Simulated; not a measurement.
# Energy along a hop: V_Mg in MgH₂

A Mg vacancy in MgH₂ (P4₂/mnm), in a supercell of 72 atoms with charge −2. A path for a Mg atom between two relaxed sites was found by the nudged elastic band method with five images, the highest of which climbs to the saddle (r²SCAN). Points are images; the line only guides the eye.

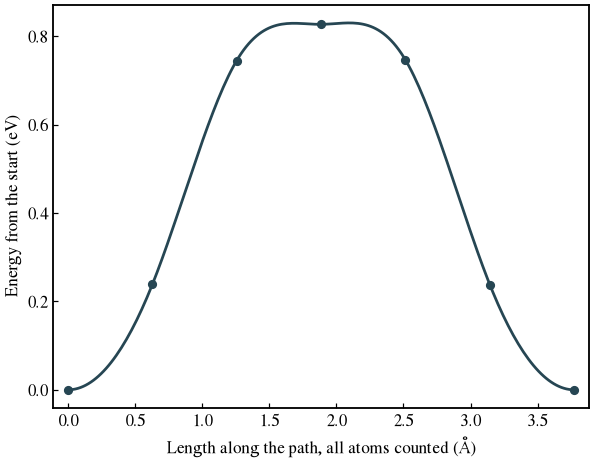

The barrier is 0.83 eV, the same both ways to within 0.01 eV. At the highest image the moving Mg atom is 1.71 Å from its nearest neighbour, an H atom, against 1.82 Å at the start. With an assumed attempt frequency of 10¹³ per second, that means about 380 hops per second at 400 K. Charged cells stand in a uniform background.

Unless a measurement is named, the values are calculated.

Run time: 12 min on 4 threads of Arm Neoverse V1, shared host (nudged elastic band, r2SCAN, Mg23H48, 71 atoms, charge -2, k-mesh 1×1×1, cutoff 500 eV).
